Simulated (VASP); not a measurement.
# SrWO₄ seen along its three axes

SrWO₄, tetragonal, space group I4₁/a (No. 88), with a = 5.351 Å and c = 11.588 Å. The picture shows the structure after relaxing cell and atoms with LDA in VASP.

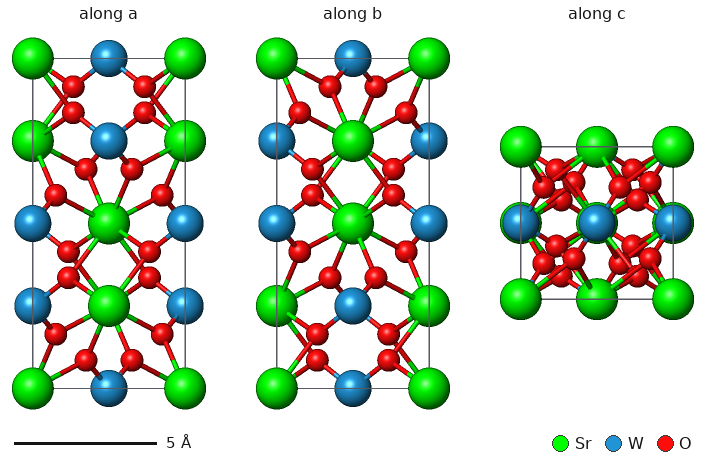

Down c the outline of the cell is a square, 5.35 Å on a side. The other two views show the cell's height c = 11.59 Å.

Atoms that lie behind one another merge in such a view: the 39 balls drawn show at 31 places down a, 31 places down b and 25 places down c.

Cost of the run (VASP, cell relaxation, LDA, SrWO4, 12 atoms, k-mesh 6×6×6, cutoff 520 eV): 11 min of wall time on 16 MPI ranks of AMD EPYC 7R43 (Zen 3), shared host.
